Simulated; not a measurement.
# How far exchange reaches in CrO₂

CrO₂ in the tetragonal space group P4₂/mnm, with a = 4.421 Å and c = 2.917 Å. The couplings belong to the ferromagnetic state, computed with PBEsol+U (a plane-wave cutoff of 420 eV and 8 × 8 × 10 k-points), with U = 3.5 eV on Cr d; the moments are 1.98 μB on Cr, counted near the atoms alone. They come from small turns of the moments, whose directions were held while everything else could respond. Energies follow E = −Σ J(ij) e(i)·e(j) over all i ≠ j (each pair enters twice) with unit vectors e; J > 0 favours parallel moments.

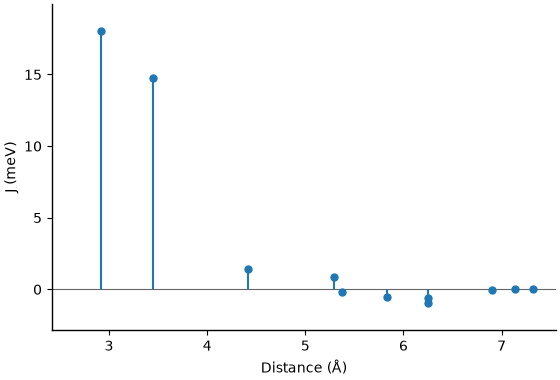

The couplings that matter, and how the neighbours point in this state:

| distance (Å) | parallel neighbours | antiparallel neighbours | J (meV) |
| --- | --- | --- | --- |
| 2.92 | 2 | 0 | 18.0 |
| 3.45 | 8 | 0 | 14.7 |
| 4.42 | 4 | 0 | 1.44 |
| 5.30 | 8 | 0 | 0.86 |
| 5.83 | 2 | 0 | −0.53 |
| 6.25 | 4 | 0 | −0.78 |

## Exercises

1. What is the strongest coupling?
2. Add up the couplings of one atom, with a plus sign for parallel and a minus sign for antiparallel neighbours. Which ordering temperature does mean-field theory give?

## Answers

1. Pairs Cr–Cr at 2.92 Å (2 neighbours) have the strongest coupling: 18.0 meV, which favours parallel moments.
2. The sum is 162.1 meV. Mean-field theory for classical spins gives T = 2 × 162.1 meV / (3 k_B) = 1250 K. Couplings too weak for the table change this by less than one percent, and fluctuations bring the real transition of such a model lower.

As a check, the couplings were set against total energies of other collinear orders: the costliest of the five lies 280.0 meV a magnetic atom above this state in self-consistent runs, and 233.1 meV by the couplings. The measured Curie temperature is about 393 K (arXiv:cond-mat/0701671).

Measured cost of the runs behind these results (PBEsol+U, spin-polarised, CrO2, cutoff 420 eV), all on 4 threads of Arm Neoverse V2, shared host:

| run | atoms | k-mesh | wall time |
| --- | --- | --- | --- |
| SCF | 6 | 8×8×10 | 9.4 s |
| SCF | 12 | 8×4×10 | 25 s |
| SCF | 12 | 8×8×5 | 13 s |
| SCF | 12 | 7×7×14 | 22 s |
| SCF | 12 | 7×6×10 | 25 s |
| SCF, exchange couplings and bands, from a saved state | 6 | 8×8×10 | 23 min |

Each time is that of one step. Some steps read the files of earlier runs, which need not all be listed here.
